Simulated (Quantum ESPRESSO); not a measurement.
# Phonon branches of Au

Gold (Au), cubic, space group Fm3̄m (No. 225); a = 4.045 Å. Frequencies computed with LDA in Quantum ESPRESSO by density-functional perturbation theory on 4 × 4 × 4 wavevectors (a plane-wave cutoff of 544 eV and 16 × 16 × 16 k-points), at the computed lattice constants. The density of states beside it is slightly smoothed.

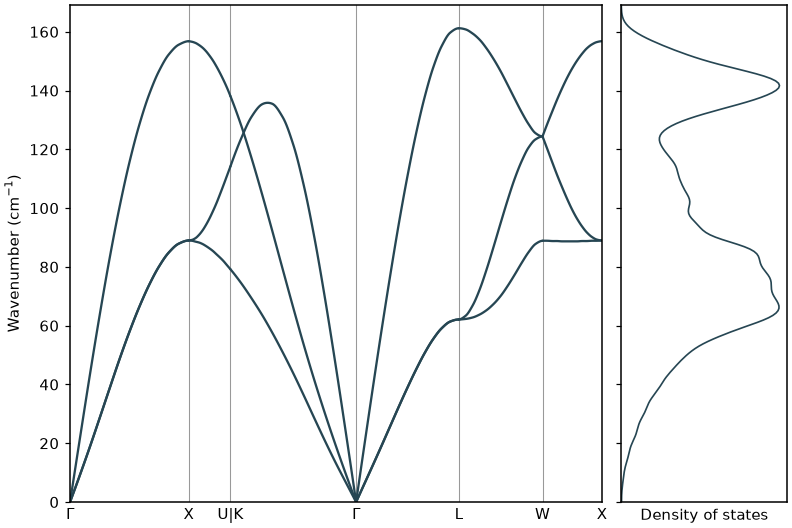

There is one atom in the primitive cell, so all three branches are acoustic. The slopes of the acoustic branches next to Γ give speeds of sound towards X of 1.3 km/s for the two transverse waves and 3.2 km/s for the longitudinal one. At 300 K the thermal energy kT corresponds to 209 cm⁻¹; the harmonic heat capacity then reaches 98 % of the classical 3R per mole of atoms.

| point | frequencies (cm⁻¹) |
| --- | --- |
| Γ | 0.0 (3×) |
| X | 89.0 (2×), 157 |
| U, K | 79.2, 114, 138 |
| L | 62.1 (2×), 161 |
| W | 88.9, 124 (2×) |

Measured cost of this study's runs, whether or not they are used above (LDA, Au, 1 atom, k-mesh 16×16×16, cutoff 40 Ry, q-mesh 4×4×4), on shared hosts:

| program | run | hardware | wall time |
| --- | --- | --- | --- |
| Quantum ESPRESSO's ph.x | phonons by linear response | 4 MPI ranks of Arm Neoverse V1 | 22 min |
| Quantum ESPRESSO's matdyn.x | phonon dispersion | 1 thread of Arm Neoverse V1 | 0.46 s |

Each time is that of one step. Some steps read the files of earlier runs, which need not all be listed here.

[This study's Quantum ESPRESSO runs used version 7.5.]
